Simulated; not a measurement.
**F_N in GaN (P6_3mc): charge-transition levels and formation energies**

Aim: at which Fermi levels does F_N in GaN (P6_3mc) change its charge? The model is a cell of 72 host atoms with 1 N taken out and 1 F put in.

Program: an electronic-structure code. Level of theory: place-levels on r2SCAN runs: charge-transition levels and formation energies with image-charge correction and potential alignment at the atomic sites; PAW set soft_1. Results are calculated unless marked as measured.

**Measured values to reproduce.**

For GaN, wurtzite (literature experimental value, sample not described, 2 K), “On the origin of Blue Luminescence in Mg doped GaN” (2017, arxiv:1708.04036) quotes earlier work: band gap (band gap at 2 K) 3.51 eV [Literature value quoted for comparison without method or sample details; may be an …].

## 1. The structure

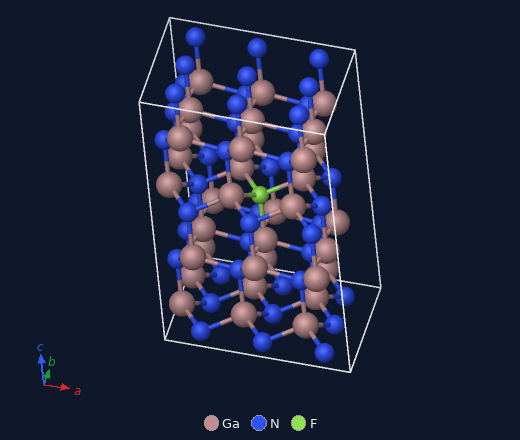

The starting structure, seen slightly off an axis (gallium pink, nitrogen blue, fluorine green). Some periodic images of atoms are drawn too.

The cell holds 72 atoms: 36 Ga, 35 N and 1 F. Cell: a = 9.550 Å, b = 9.550 Å, c = 10.368 Å, α = 90.0°, β = 90.0°, γ = 120.0°. It derives from GaN (space group P6_3mc). Nearest the centre at fractional (0.556, 0.444, 0.438): F35 at 0.00 Å, Ga26 at 1.95 Å, Ga58 at 1.95 Å, Ga34 at 1.95 Å, Ga33 at 1.95 Å, N28 at 3.18 Å, N32 at 3.18 Å, N60 at 3.18 Å.

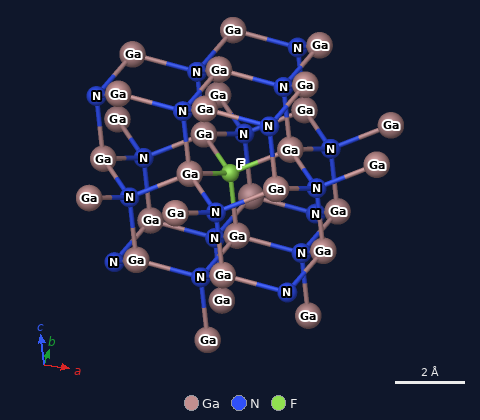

The atoms within 5 Å of the centre.

Structure file:

```xyz
72
Lattice="9.5498 0.0000 0.0000 -4.7749 8.2704 0.0000 0.0000 0.0000 10.3677" Properties=species:S:1:pos:R:3 pbc="T T T"
Ga    1.5916    0.9189    2.5873
Ga    0.0000    1.8379    5.1792
N     1.5916    0.9189    4.5405
N     0.0000    1.8379    1.9486
Ga    1.5916    0.9189    7.7711
Ga    0.0000    1.8379   10.3630
N     1.5916    0.9189    9.7243
N     0.0000    1.8379    7.1324
Ga    0.0000    3.6757    2.5873
Ga   -1.5916    4.5947    5.1792
N     0.0000    3.6757    4.5405
N    -1.5916    4.5947    1.9486
Ga    0.0000    3.6757    7.7711
Ga   -1.5916    4.5947   10.3630
N     0.0000    3.6757    9.7243
N    -1.5916    4.5947    7.1324
Ga   -1.5916    6.4325    2.5873
Ga   -3.1833    7.3515    5.1792
N    -1.5916    6.4325    4.5405
N    -3.1833    7.3515    1.9486
Ga   -1.5916    6.4325    7.7711
Ga   -3.1833    7.3515   10.3630
N    -1.5916    6.4325    9.7243
N    -3.1833    7.3515    7.1324
Ga    4.7749    0.9189    2.5873
Ga    3.1833    1.8379    5.1792
N     4.7749    0.9189    4.5405
N     3.1833    1.8379    1.9486
Ga    4.7749    0.9189    7.7711
Ga    3.1833    1.8379   10.3630
N     4.7749    0.9189    9.7243
N     3.1833    1.8379    7.1324
Ga    3.1833    3.6757    2.5873
Ga    1.5916    4.5947    5.1792
F     3.1833    3.6757    4.5405
N     1.5916    4.5947    1.9486
Ga    3.1833    3.6757    7.7711
Ga    1.5916    4.5947   10.3630
N     3.1833    3.6757    9.7243
N     1.5916    4.5947    7.1324
Ga    1.5916    6.4325    2.5873
Ga    0.0000    7.3515    5.1792
N     1.5916    6.4325    4.5405
N     0.0000    7.3515    1.9486
Ga    1.5916    6.4325    7.7711
Ga    0.0000    7.3515   10.3630
N     1.5916    6.4325    9.7243
N     0.0000    7.3515    7.1324
Ga    7.9582    0.9189    2.5873
Ga    6.3665    1.8379    5.1792
N     7.9582    0.9189    4.5405
N     6.3665    1.8379    1.9486
Ga    7.9582    0.9189    7.7711
Ga    6.3665    1.8379   10.3630
N     7.9582    0.9189    9.7243
N     6.3665    1.8379    7.1324
Ga    6.3665    3.6757    2.5873
Ga    4.7749    4.5947    5.1792
N     6.3665    3.6757    4.5405
N     4.7749    4.5947    1.9486
Ga    6.3665    3.6757    7.7711
Ga    4.7749    4.5947   10.3630
N     6.3665    3.6757    9.7243
N     4.7749    4.5947    7.1324
Ga    4.7749    6.4325    2.5873
Ga    3.1833    7.3515    5.1792
N     4.7749    6.4325    4.5405
N     3.1833    7.3515    1.9486
Ga    4.7749    6.4325    7.7711
Ga    3.1833    7.3515   10.3630
N     4.7749    6.4325    9.7243
N     3.1833    7.3515    7.1324
```

Screening for the image-charge correction: ε∞ = (5.83, 5.83, 6.02), ε0 = (10.10, 10.10, 11.19), computed on the host (DFPT, PBEsol, on the r2SCAN cell), and a cell off the functional's own equilibrium shifts the ionic part.

The cell's shortest repeat is 9.5 Å.

## 2. The runs of each charge state

A transition level is the Fermi level at which two charge states cost the same, so each charge needs its own total energy, at its own relaxed structure.

Random displacements of about 0.05 Å break the site symmetry at the start, so that the relaxation can reach a distorted minimum if there is one. Forces are taken at one point at (¼, ¼, ¼). The cell holds 1 electron more than the neutral one, with a uniform background that keeps it neutral on the whole. The electron count is odd, so at least one spin is unpaired; this run locks the moment at 1 μB.

The sampling was tested on the host first: at the k-points planned (1x1x1 shifted 0.25 0.25 0.25) its energy lies -0.023 eV an atom from the dense-mesh value, a large miss, so this sampling is coarse for the host.

One state's input; the others differ in charge, spin, start and seed, and in occupations where the table says so.

qm1_M1.relax/input.yaml

```yaml
crystal:
  lattice:
    - [3.18327254, 0.0, 0.0]
    - [-1.59163627, 2.75679489, 0.0]
    - [0.0, 0.0, 5.18383161]
  atoms:
    - { symbol: Ga, position: [0.66666667, 0.33333333, 0.49910624] }
    - { symbol: Ga, position: [0.33333333, 0.66666667, 0.99910624] }
    - { symbol: "N", position: [0.66666667, 0.33333333, 0.87589376] }
    - { symbol: "N", position: [0.33333333, 0.66666667, 0.37589376] }
  supercell: [3, 3, 2]
  defects: [{ substitution: { at: 34, symbol: F } }]
total_charge: -1
basis:
  ecutwfc: 500
  xc_grid: 2
hamiltonian:
  xc: r2scan
  pseudopotentials: { kind: paw, paw: { folder: soft_1 } }
kpoints:
  mp_grid: { grid: [1, 1, 1], shift: [0.25, 0.25, 0.25] }
magnetization:
  spin_polarized: true
  initial_magnetization: 1
  spin_locking: { lock_magnetization: hard }
scf:
  occupations: { method: fixed }
  max_iter: 100
output:
  forces: true
  charged_corrections: { epsilon: [5.83, 5.83, 6.02], static_epsilon: [10.1, 10.1, 11.19] }
relax:
  f_tol: 0.02
  max_steps: 80
  random_displacement: { amplitude: 0.05, seed: 9209 }
checkpoint:
  write: "../qm1_M1.relax.run"
  compress: false
  write_wavefunctions: true
  write_every: 100000
```

On the command line:

```bash
> dft run input.yaml --threads 4 --pin off --max-ram 15073MiB --backend cpu --events-out ev --progress --plain --runs-dir out
```

Defect states can disperse in a cell of this size, so the energy is taken again at a 2×2×2 shifted mesh, on the relaxed structure.

The run of this state that the levels use, under r2SCAN:

qm1_M1.point/input.yaml

```yaml
crystal:
  checkpoint: "../qm1_M1.relax.run"
  host: checkpoint
total_charge: -1
basis:
  ecutwfc: 500
  xc_grid: 2
hamiltonian:
  xc: r2scan
  pseudopotentials: { kind: paw, paw: { folder: soft_1 } }
kpoints:
  mp_grid: { grid: [2, 2, 2], shift: [0.5, 0.5, 0.5] }
magnetization:
  spin_polarized: true
  initial_magnetization: 1
  spin_locking: { lock_magnetization: hard }
scf:
  occupations: { method: fermi_dirac, width: 0.01 }
  max_iter: 100
output:
  forces: true
  eigenvalues: true
  charged_corrections:
    epsilon: [5.83, 5.83, 6.02]
    static_epsilon: [10.1, 10.1, 11.19]
    defect_position: [0.555556, 0.444444, 0.437947]
  eigenstates: { localisation: true }
  populations: true
  efg: {}
  band_densities: [{ bands: [v1, v1] }, { bands: [c1, c1] }]
  write_density: true
  write_potential: true
  volumetric_format: npy
checkpoint:
  read: "../qm1_M1.relax.run"
  write: "../qm1_M1.point.run"
  compress: false
  write_wavefunctions: false
  write_every: 100000
```

Relaxations under r2SCAN at one point at (¼, ¼, ¼); times on 4 threads of Arm Neoverse V1, shared host:

```
charge  moment (μB)  occupations    outcome  steps  largest displacement against the far atoms (Å)     time
    −1            1        fixed  converged     13                                            1.29   17 min
     0            0        fixed  converged     17                                            0.97  9.8 min
    +1            1        fixed  converged     11                                            0.65   15 min
    +2            0        fixed  converged      9                                            0.31  4.8 min
```

Single points under r2SCAN at a 2×2×2 shifted mesh; times on 4 threads of Arm Neoverse V1, shared host:

```csv
charge,moment (μB),occupations,outcome,time
−1,1,fermi-dirac,converged,8.6 min
0,0,fermi-dirac,converged,3.3 min
+1,1,fermi-dirac,converged,7 min
+2,0,fermi-dirac,converged,3.3 min
```

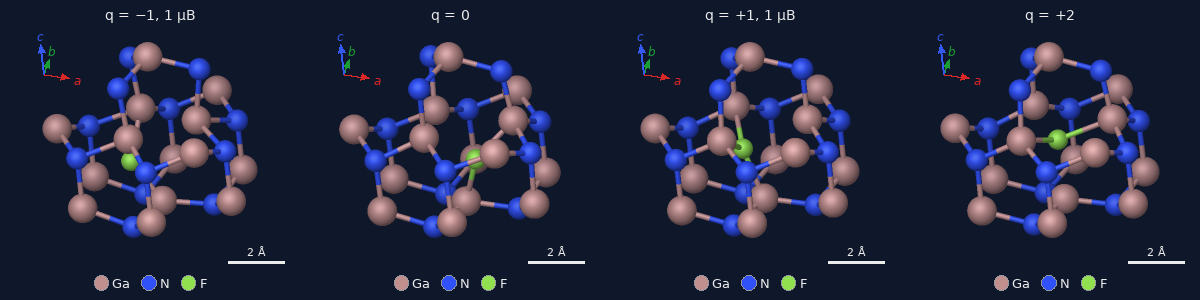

The structures near the centre after relaxation with r2SCAN, by charge.

Distances (Å) from F35 to the nearest atoms after relaxation with r2SCAN:

| charge | moment (μB) | 1. | 2. | 3. | 4. | 5. | 6. |
| --- | --- | --- | --- | --- | --- | --- | --- |
| −1 | 1 | Ga 1.87 | Ga 2.14 | Ga 2.19 | N 2.48 | N 2.51 | N 2.54 |
| 0 | 0 | Ga 1.92 | Ga 1.95 | Ga 2.25 | N 2.55 | N 2.55 | Ga 2.75 |
| +1 | 1 | Ga 2.03 | Ga 2.03 | Ga 2.07 | Ga 2.65 | N 2.73 | N 2.76 |
| +2 | 0 | Ga 2.17 | Ga 2.17 | Ga 2.19 | Ga 2.29 | N 3.16 | N 3.16 |

## 3. Levels against the band edges, r2SCAN

A charged cell interacts with its images and the background, and its potential has another zero than the host's. place-levels removes the first by a point-charge model, screened by the static dielectric constant since the ions have relaxed around the charge, and the second by comparing potentials at atoms far from the defect.

The host is a run of the defect-free crystal in the same cutoffs, grids and k-points, so that basis and sampling errors cancel in part in the differences. The host is run in a cell of 4 atoms on a matching mesh. Its band edges are searched through the zone by a band path, so the gap is smaller than, or equal to, that on the mesh. Chemical potentials are energies per atom of N (N2 molecule) and F (F2 molecule), run with the same functional and cutoff.

levels.point.yaml

```yaml
host:
  run: host.point.run
states: [qm1_M1.point.run, q0.point.run, qp1_M1.point.run, qp2.point.run]
geometry_from:
  qm1_M1.point.run: qm1_M1.relax.run
  q0.point.run: q0.relax.run
  qp1_M1.point.run: qp1_M1.relax.run
  qp2.point.run: qp2.relax.run
  host.point.run: host.relax.run
chemical_potentials:
  "N":
    energy: -384.814403
    dataset: "<sha256 of the dataset>"
  F:
    energy: -806.862156
    dataset: "<sha256 of the dataset>"
epsilon: [5.83, 5.83, 6.02]
static_epsilon: [10.1, 10.1, 11.19]
vertical:
  - { from: qm1_M1.point.run, to: qm1_M1.point_neutral.run }
  - { from: qp1_M1.point.run, to: qp1_M1.point_neutral.run }
  - { from: qp2.point.run, to: qp2.point_neutral.run }
```

On the command line:

```bash
> dft place-levels levels.point.yaml -- --threads 4 --pin off --max-ram 15073MiB
```

Numbers of over 12 decimals in the logs are rounded to 6 here.

Log:

```text
[... repeated set-up lines and file paths are left out, and long positions are rounded to six places ...]
(+2/+1) 2.277 eV above the valence edge, 0.075 eV under the conduction edge; not on the lower envelope
(+1/0) 1.922 eV above the valence edge, 0.430 eV under the conduction edge; not on the lower envelope
(0/-1) 2.804 eV above the valence edge (+3.479 eV without the band-filling correction), in the conduction band
(+2/0) 2.099 eV above the valence edge, 0.253 eV under the conduction edge: charges between them are lowest nowhere
formation energy of charge +2: -3.534 eV with the Fermi level at the valence edge
formation energy of charge +1: -1.257 eV with the Fermi level at the valence edge
formation energy of charge 0: +0.665 eV with the Fermi level at the valence edge
formation energy of charge -1: +3.469 eV with the Fermi level at the valence edge
vertical -1 to 0: no energy, since no alignment is typed
  the change from vertical[0].from (qm1_M1.point.run) to vertical[0].to (qm1_M1.point_neutral.run): by its potential at epsilon [5.83, 5.83, 6.02] it stands at 0.565 0.449 0.492, with an rms radius of about 2.1 Å (0.9 1.8 0.5 Å across the planes of the cell's [...]
vertical +1 to 0: no energy, since no alignment is typed
  the change from vertical[1].from (qp1_M1.point.run) to vertical[1].to (qp1_M1.point_neutral.run): by its potential at epsilon [5.83, 5.83, 6.02] it stands at 0.617 0.495 0.486, with an rms radius of about 2.5 Å (1.5 1.4 1.5 Å across the planes of the cell's [...]
vertical +2 to 0: no energy, since no alignment is typed
  the change from vertical[2].from (qp2.point.run) to vertical[2].to (qp2.point_neutral.run): by its potential at epsilon [5.83, 5.83, 6.02] it stands at 0.538 0.462 0.451, with an rms radius of about 3.9 Å (2.1 2.1 2.5 Å across the planes of the cell's [...]
  edges by r2scan, gap 2.352 eV; the host is sampled to repeats of 19.10 Å
  the defect's cells are sampled to repeats of 19.10 Å, like sampling
  charge +2: -150794.5958 eV with its correction of +0.739 eV, at epsilon [10.1, 10.1, 11.19], aligned at sites: -0.0501 eV, mean over 33 atomic sites at or beyond 4.77 Å from the defect at [0.5556, 0.4444, 0.4379], with -0.004754 for the charge's moments and [...]
  charge +1: -150782.8495 eV with its correction of +0.198 eV, at epsilon [10.1, 10.1, 11.19], aligned at sites: -0.0122 eV, mean over 33 atomic sites at or beyond 4.77 Å from the defect at [0.5556, 0.4444, 0.4379], with +0.004005 for the charge's moments and [...]
  charge 0: +0.000 eV for its dipole among its images, +0.000 omitted
  charge -1: -150758.5086 eV with its correction of +0.167 eV, at epsilon [10.1, 10.1, 11.19], aligned at sites: +0.0428 eV, mean over 33 atomic sites at or beyond 4.77 Å from the defect at [0.5556, 0.4444, 0.4379], with +0.013610 for the charge's moments and [...]
  of states[3] (qp2.point.run): it parts from the run at its places by a charge that spreads by about 2.1 Å along one vector (1.4 Å or more is wide), by its potential at epsilon [5.83, 5.83, 6.02], taken for that of held ions (one typed too small widens it), [...]
  of states[2] (qp1_M1.point.run): it parts from the run at its places by a charge that spreads by about 1.5 Å along one vector (1.4 Å or more is wide), by its potential at epsilon [5.83, 5.83, 6.02], taken for that of held ions (one typed too small widens [...]
  of states[1] (q0.point.run): its displacements don't fall off away from the defect: farther atoms stand 0.022 Å off the host's places. [...]
  of states[0] (qm1_M1.point.run): it parts from the run at its places by a charge that spreads by about 1.8 Å along one vector (1.4 Å or more is wide), by its potential at epsilon [5.83, 5.83, 6.02], taken for that of held ions (one typed too small widens [...]
  of vertical[0].from (qm1_M1.point.run): its displacements don't fall off away from the defect: farther atoms stand 0.025 Å off the host's places. [...]
  of vertical[0].to (qm1_M1.point_neutral.run): its displacements don't fall off away from the defect: farther atoms stand 0.025 Å off the host's places. [...]
  of vertical[1].from (qp1_M1.point.run): its displacements don't fall off away from the defect: farther atoms stand 0.011 Å off the host's places. [...]
  of vertical[1].to (qp1_M1.point_neutral.run): its displacements don't fall off away from the defect: farther atoms stand 0.011 Å off the host's places. [...]
  of vertical[2].from (qp2.point.run): it parts from the run at its places by a charge that spreads by about 2.1 Å along one vector (1.4 Å or more is wide), by its potential at epsilon [5.83, 5.83, 6.02], taken for that of held ions (one typed too small [...]
```

It took 0.52 s on 4 threads of Arm Neoverse V1, shared host.

Levels between the charges placed, in eV above the valence top:

|  | gap (eV) | (+2/+1) | (+1/0) | (0/−1) |
| --- | --- | --- | --- | --- |
| r2SCAN | 2.35 | 2.28 | 1.92 | 2.80 |

Corrections by state:

| charge | moment (μB) | image terms and alignment (eV) | band filling (eV) | ε used | over the lowest of its charge, as the program ranks them, band filling apart (eV) |
| --- | --- | --- | --- | --- | --- |
| +2 | 0.0 | 0.739 | - | principal values (10.10, 10.10, 11.19) | 0.000 |
| +1 | 1.0 | 0.198 | - | principal values (10.10, 10.10, 11.19) | 0.000 |
| 0 | 0.0 | 0.000 | - | - | 0.000 |
| −1 | 1.0 | 0.167 | -0.676 | principal values (10.10, 10.10, 11.19) | 0.000 |

The charged structures listed were also run neutral, and place-levels reads from each pair, by the potential or the spins, how wide the charge is by which they differ; that can be the carrier of either run.

```
charge  rms radius (Å)  spread where it is widest against the cell (Å)  wide from (Å)  reading
    +2             3.9                                            2.14           1.43     wide
    +1             2.5                                            1.52           1.43     wide
    −1             2.1                                            1.83           1.43     wide
```

The neutral runs of these pairs need not share the spin of the lowest neutral state, and very wide values only mean spread over the cell.

From the program's caveats on the states, each cut to its opening words:

- charge +2: it parts from the run at its places by a charge that spreads by about 2.1 Å along one vector (1.4 Å or more is wide), by its potential at epsilon [5.83, 5.83, [...]
- charge +2: its alignment with the host at atomic sites is doubtful: the mean over the far sites moves by -0.0774 eV from their farther parts to their nearer, more than [...]
- charge +1 (1 μB): it parts from the run at its places by a charge that spreads by about 1.5 Å along one vector (1.4 Å or more is wide), by its potential at epsilon [5.83, 5.83, [...]
- charge +1 (1 μB): its displacements don't fall off away from the defect: farther atoms stand 0.011 Å off the host's places
- charge +1 (1 μB), −1 (1 μB): flagged: stability check not made
- charge 0: its displacements don't fall off away from the defect: farther atoms stand 0.022 Å off the host's places
- charge −1 (1 μB): it parts from the run at its places by a charge that spreads by about 1.8 Å along one vector (1.4 Å or more is wide), by its potential at epsilon [5.83, 5.83, [...]
- charge −1 (1 μB): a band-filling correction moves a carrier to the host's band edge, which changes its energy by -0.676 eV
- charge −1 (1 μB): its displacements don't fall off away from the defect: farther atoms stand 0.025 Å off the host's places

The host's formation energy from the elements is -0.653 eV per atom; it sets how far the chemical potentials can move.

[end of part 1 of 2]

[Logs are printed without paths, hosts, clocks, repeated set-up lines and the standing remarks that a program may print on its own settings, such as how far it seeks lower states.]

[Hosts, paths, dates, database ids (printed as entryN), source tags and the programs' standing remarks are cut or masked in the printed files.]

[Where a table of states has a column of steps, it counts the stored structures, which are thinned; the runs took as many ionic steps or more.]

[A defect's name tells the site on which it was built; relaxed atoms can leave that site.]

[For some hosts the program warned that the k-mesh of the response run may be too coarse for force constants and the static dielectric constant; such warnings are not shown here.]
